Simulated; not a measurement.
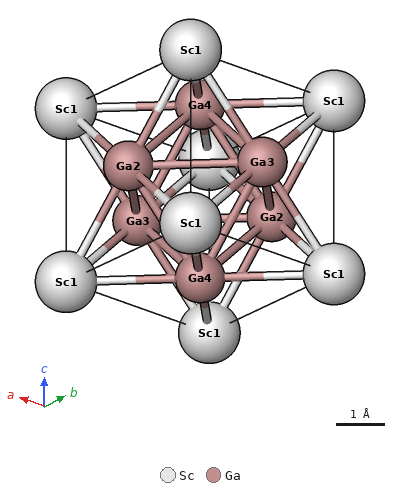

Figure 1. The structure (ball-and-stick view of the cell of the calculation, seen at an oblique angle; atoms are numbered from 1 in the order of the input).

## Single-point calculation of ScGa3

ScGa3 (Pm-3m, 4 atoms in the cell), computed with DFT, PBE, plane waves, PAW, no spin polarisation.

The structure derives from an entry of the Crystallography Open Database. Figures and captions count atoms from 1; the log counts them from 0 in places.

Input file
```yaml
crystal:
  lattice:
    - [3.992875538, 0.0, 0.0]
    - [0.0, 3.992875538, 0.0]
    - [0.0, 0.0, 3.992875538]
  atoms:
    - { symbol: Sc, position: [0.0, 0.0, 0.0] }
    - { symbol: Ga, position: [0.0, 0.5, 0.5] }
    - { symbol: Ga, position: [0.5, 0.0, 0.5] }
    - { symbol: Ga, position: [0.5, 0.5, 0.0] }
basis:
  ecutwfc: 420
kpoints:
  mp_grid: { grid: [10, 10, 10] }
hamiltonian:
  xc: pbe
scf:
  occupations: { method: gaussian, width: 0.1 }
  lower_state_search: light
output:
  forces: true
  eigenvalues: true
  stress: true
```

Launched with:
```bash
dft run input.yaml --threads 1 --pin off --max-ram 2560MiB --backend cpu --events-out ev --progress --plain --runs-dir out
```

What the program printed
```
Engine: dft, x86_64-unknown-linux-gnu
Pseudopotentials: kind: paw
Pseudopotential: Sc, paw, valence charge 11, recommended cutoff 420 eV (normal), Sc.paw
Pseudopotential: Ga, paw, valence charge 13, recommended cutoff 420 eV (normal), Ga.paw
Functional definition: PBE
  parameter kappa = 0.804
  parameter beta = 0.06672455060314922
  exchange = pbe_x(kappa = kappa, mu = beta*pi^2/3)
  correlation = pbe_c(beta = beta)
Crystal: 4 atoms, lattice volume = 63.659 Å³
Basis set: ecut = 420 eV, 1237 PW (Γ), exchange–correlation on 54×54×54 points (8 copies of the dense FFT grid, shifted against one another)
Bands: 30, of which v1, the nominal top of the filled ones, is band 25 counted from 1 (24 counted from 0)
Symmetry: 48 space group operations
Space group: Pm-3m (ITA 221), of the structure as read, at distance tolerance 4.0e-5 Å
k-points: 56 of 1000
Non-local potential: Sc, projectors of the file, l = 0: 3, l = 1: 2, l = 2: 3, l = 3: 1
Non-local potential: Ga, projectors of the file, l = 0: 2, l = 1: 2, l = 2: 3, l = 3: 1
PAW form: soft (Blöchl's): semilocal exchange-correlation on the pseudo side does not see the compensation charge
PAW one-centre angular grid: Sc, 590 points (default); XC on 64 Gauss nodes
PAW one-centre angular grid: Ga, 590 points (default); XC on 64 Gauss nodes
Initial density: superposition of atomic densities (neutral atoms: chi_scale 0, normalization atom), corrected by the library's trained network
Initial wavefunctions: pseudopotential atomic-orbital guess
Functional: x = pbe(κ = 0.804, μ = 0.2195149727645171), c = pbe(β = 0.06672455060314922)
SCF iter   1: F=—  HF=-13486.708475 eV  |F-HF|=—  |Δ(HF+E_count)|=         —  Δρ=4.17e-3  dr2=3.13e-2  ethr=1.77e-3  ⟨swp⟩=5.5  Hψ=6449  notcnv=0
preconditioner: auto → Kerker (q_TF=auto, 2.621 Å⁻¹)  [metal: Δε(μ)=0.009 eV  Ē_g=16.150 eV  σ=0.100 eV  W_gap=0.05  n_scr=18 (ndim 8)  ℏωp=32.2 eV  f_vac=0.000  D(μ)=1.57/eV (n_scr^D=6)]
SCF iter   2: F=—  HF=-13486.703503 eV  |F-HF|=—  |Δ(HF+E_count)|=   4.97e-3  Δρ=2.09e-3  dr2=8.11e-3  ethr=6.26e-5  ⟨swp⟩=1.5  Hψ=2170  notcnv=0  defer=6
SCF iter   3: F=—  HF=-13486.701607 eV  |F-HF|=—  |Δ(HF+E_count)|=   1.90e-3  Δρ=9.04e-4  dr2=1.36e-3  ethr=1.62e-5  ⟨swp⟩=2.0  Hψ=1950  notcnv=0  defer=6
SCF iter   4: F=—  HF=-13486.701260 eV  |F-HF|=—  |Δ(HF+E_count)|=   3.47e-4  Δρ=3.74e-4  dr2=7.92e-5  ethr=2.72e-6  ⟨swp⟩=2.0  Hψ=2816  notcnv=0  defer=6
SCF iter   5: F=—  HF=-13486.701186 eV  |F-HF|=—  |Δ(HF+E_count)|=   7.43e-5  Δρ=1.50e-4  dr2=1.20e-5  ethr=1.58e-7  ⟨swp⟩=2.0  Hψ=2824  notcnv=0  defer=6
SCF iter   6: F=—  HF=-13486.701179 eV  |F-HF|=—  |Δ(HF+E_count)|=   7.23e-6  Δρ=4.04e-5  dr2=8.10e-7  ethr=2.39e-8  ⟨swp⟩=2.1  Hψ=2620  notcnv=0  defer=6
SCF iter   7: F=-13486.701179 eV  HF=-13486.701179 eV  |F-HF|=1.46e-8  |Δ(HF+E_count)|=   2.42e-7  Δρ=8.11e-6  dr2=4.98e-8  ethr=2.00e-10  ⟨swp⟩=6.5  Hψ=6838  notcnv=0
SCF 1 converged in 7 iterations: F = -13486.701179 eV  dr2 = 4.98e-8
  greatest PAW one-centre occupation: 0.998 electrons in one spin orbital (limit 2), on the Sc atom at site 0 (counted from 0), in its partial waves of l = 0
SCF converged after 7 iterations
Free energy (F): -13486.701179 eV
Harris-Foulkes:  -13486.701179 eV  (|F-HF|=1.46e-8)
Internal energy: -13486.693563 eV  (E = F + TS)
E sigma→0 (E₀):  -13486.697371 eV
Entropy (-TS):   -0.007616 eV (-1.904 meV/atom)
Fermi energy:    13.112836 eV
--- Per-component energies (eV) ---
  E_band       = -113.888759
  E_kinetic    = 616.837608
  E_local      = -5653.067457  (includes V_loc(G=0)·N_el)
  E_nonlocal   = 1351.813769
  E_hartree    = 2610.001877
  E_xc         = -317.496490
  E_vxc        = -310.856474  (∫ρ·V_xc dr)
  E_paw        = -6915.539395  (= ΣΔE_a)
  E_vpaw       = -1338.618888  (= ΣTr[D̂ρ^β])
  E_aug_tail   = -0.000307  (compensation charges beyond the density's cutoff)
  E_ewald      = -5179.243167
  E_smearing   = -0.007616  (= −TS)
  E_closure    = 0.000000  (closes the sum)
  Σ components = -13486.701179   (vs F -13486.701179, Δ=0.00e0)
--- Forces (eV/Å), atoms counted from 1 ---
  atom   1  Sc     0.00000000    -0.00000000     0.00000000
  atom   2  Ga     0.00000000     0.00000000     0.00000000
  atom   3  Ga    -0.00000000    -0.00000000     0.00000000
  atom   4  Ga    -0.00000000    -0.00000000     0.00000000
  max |Σ_I F_I| component: 1.82e-29 eV/Å
--- Stress (GPa, compression-positive) ---
        8.542494       0.000000      -0.000000
        0.000000       8.542494       0.000000
        0.000000       0.000000       8.542494
  P = ⅓ Tr σ = 8.5425 GPa (85.425 kbar)
--- Band table (eV; the first three rows and the last of 56) ---
  k-point 0: bands = ["-36.0118", "-14.7212", "-14.7212", "-14.7212", "-2.2294", "-2.1943", "-2.1943", "-2.1943", "-2.0467", "-2.0467", "-1.8726", "-1.8726", "-1.8726", "-1.7933", "-1.7933", "-1.6619", "-1.6450", "-1.6450", "-1.6450", "1.5724", "9.8653", "9.8653", "10.9269", "10.9269", "10.9269", "14.9026", "14.9026", "14.9026", "16.2600", "17.0436"]
  k-point 1: bands = ["-36.0116", "-14.7258", "-14.7211", "-14.7211", "-2.2189", "-2.1911", "-2.1829", "-2.1829", "-2.0428", "-2.0370", "-1.8756", "-1.8715", "-1.8715", "-1.8002", "-1.7931", "-1.6683", "-1.6597", "-1.6597", "-1.6450", "1.6713", "8.9685", "9.9446", "10.9584", "10.9584", "11.6572", "14.8099", "14.8099", "14.9131", "16.2489", "16.5391"]
  k-point 2: bands = ["-36.0111", "-14.7376", "-14.7208", "-14.7208", "-2.1892", "-2.1824", "-2.1496", "-2.1496", "-2.0321", "-2.0096", "-1.8836", "-1.8688", "-1.8688", "-1.8210", "-1.7927", "-1.7011", "-1.7011", "-1.6869", "-1.6450", "1.9658", "7.6603", "10.1835", "11.0374", "11.0374", "12.5691", "14.6370", "14.6370", "14.9411", "15.0448", "16.7817"]
  k-point 55: bands = ["-36.0064", "-14.7525", "-14.7525", "-14.7525", "-2.1099", "-2.1099", "-2.1099", "-2.0942", "-2.0033", "-2.0033", "-2.0033", "-1.8661", "-1.8661", "-1.8661", "-1.8213", "-1.8213", "-1.6699", "-1.6699", "-1.6699", "7.2526", "7.2526", "7.2526", "8.1239", "9.7964", "9.7964", "9.7964", "15.7215", "15.7968", "15.7968", "17.1014"]
```

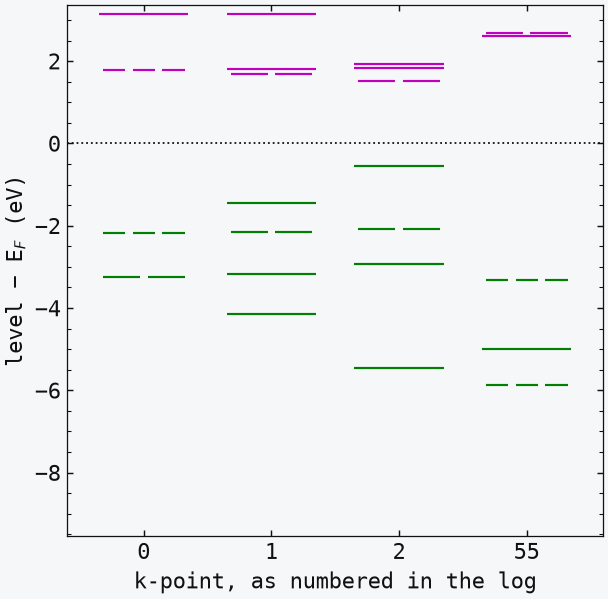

Figure 2. Kohn–Sham levels near the Fermi level (dotted) at the few k-points that the log prints; levels within 0.02 eV of each other stand side by side. The system is metallic on the full mesh.

Summary

| quantity | value |
| --- | --- |
| outcome | converged |
| space group (tolerance 0.01 Å) | Pm-3m (221) |
| electrons treated | 50 |
| free energy | −13486.7012 eV |
| Fermi energy | 13.113 eV |
| gap on the k-point mesh | none (metallic) |
| pressure | 8.54 GPa |
| largest force (length of the vector) | under 0.001 eV/Å |
| hardware | 1 thread of Intel Xeon @ 2.90GHz (Ice Lake), 16 GiB of memory available, shared host |
| wall time | 4 s |
| peak memory | 0.45 GiB |

Remarks

Settings chosen away from the usual ones: scf.lower_state_search set to light. The cell is under a pressure of 8.5 GPa at this level, so it is not at its equilibrium volume.
